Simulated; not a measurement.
Si$_{2}$H$_{4}$O$_{2}$F$_{2}$: single-point calculation

The run: single-point calculation of Si$_{2}$H$_{4}$O$_{2}$F$_{2}$. Method and program: RKS PBE-QIDH (frozen core)/def2-TZVPP.

The geometry comes from this level: PBE0-D4/def2-TZVP.

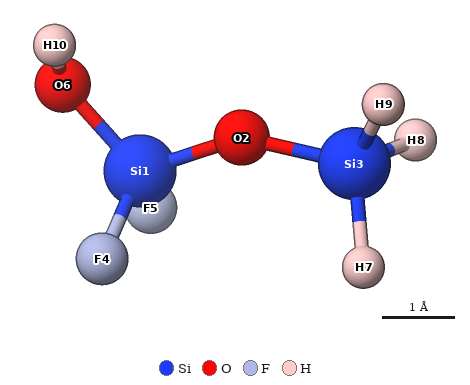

Figure 1. The structure (ball-and-stick view, seen at a tilt; atoms are numbered from 1 in the order of the input).

The input
```yaml
crystal:
  periodic: [false, false, false]
  atoms:
    - {symbol: Si, position_ang: [0.623952, 1.258520, -0.318738]}
    - {symbol: O, position_ang: [-0.151901, -0.142030, -0.337283]}
    - {symbol: Si, position_ang: [-1.427250, -1.036815, -0.864645]}
    - {symbol: F, position_ang: [-0.332652, 2.357801, 0.291966]}
    - {symbol: F, position_ang: [0.977396, 1.725824, -1.779048]}
    - {symbol: O, position_ang: [2.014260, 1.178727, 0.489773]}
    - {symbol: H, position_ang: [-2.612416, -0.165184, -1.056305]}
    - {symbol: H, position_ang: [-1.067551, -1.689173, -2.146316]}
    - {symbol: H, position_ang: [-1.712397, -2.062938, 0.165596]}
    - {symbol: H, position_ang: [2.032277, 0.762773, 1.351709]}
basis:
  gaussian: {orbitals: def2-TZVPP}
hamiltonian: {xc: {name: PBE-QIDH}}
```

Launched with:
```bash
dft run in.yaml --threads 4 --pin off --events-out ev --progress --plain --max-ram 46080MiB --backend cpu
```

Log
```
Functional definition: PBE-QIDH
  name "PBE-QIDH"
  cite "Brémond, Sancho-García, Pérez-Jiménez & Adamo, J. Chem. Phys. 141, 031101 (2014) doi:10.1063/1.4890314"
  cite "Perdew, Burke & Ernzerhof, Phys. Rev. Lett. 77, 3865 (1996) doi:10.1103/PhysRevLett.77.3865"
  parameter a = 3^(-1/3)
  parameter c = 1/3
  exchange = (1 - a)*pbe_x + a*exact_x
  correlation = (1 - c)*pbe_c + c*(mp2_os + mp2_ss)
1609 factors; integrals over basis functions are off by at most 9.9e-4 eV
mean field evaluation 1: about -25321.2733 eV, gradient 6.2e1 eV
mean field evaluation 2: about -25321.4824 eV, gradient 6.2e1 eV
mean field evaluation 4: about -25327.1042 eV, gradient 2.7e0 eV
mean field evaluation 8: about -25327.1467 eV, gradient 4.6e-1 eV
mean field evaluation 16: about -25327.1470 eV, gradient 1.7e-4 eV
mean field -25327.14701482 eV, -930.7554854378 hartree, gradient 6.7e-6 eV, S^2 0.000000; 0 other end points of the search recorded, 0 dependent functions left out
14 core orbitals not correlated: weight in the atoms' cores, before any rotation towards them, 1.000 or more for the frozen orbitals, at most 0.000 for the correlated occupied ones
reference -25327.14702773 eV, -930.7554859121 hartree; 19, 19 occupied and 231, 231 virtual orbitals, 1609 factors
second order -36.35438943 eV of doubles, -0.00000000 eV of singles
Total energy: -25339.26515754 eV, -931.2008189687 hartree
```

Results in brief

```json
{"quantity": "outcome", "value": "converged"}
{"quantity": "total energy", "value": "−25339.2652 eV"}
{"quantity": "mean-field energy", "value": "−25327.1470 eV"}
{"quantity": "SCF solution under orbital rotations", "value": "stable"}
{"quantity": "hardware", "value": "4 CPU threads, shared host"}
{"quantity": "wall time", "value": "4.2 s (CPU time 15 s)"}
{"quantity": "peak memory", "value": "0.77 GiB"}
```

Hardware: 4 threads of AMD EPYC 7R13. The machine was shared with other jobs. The program was a development build.
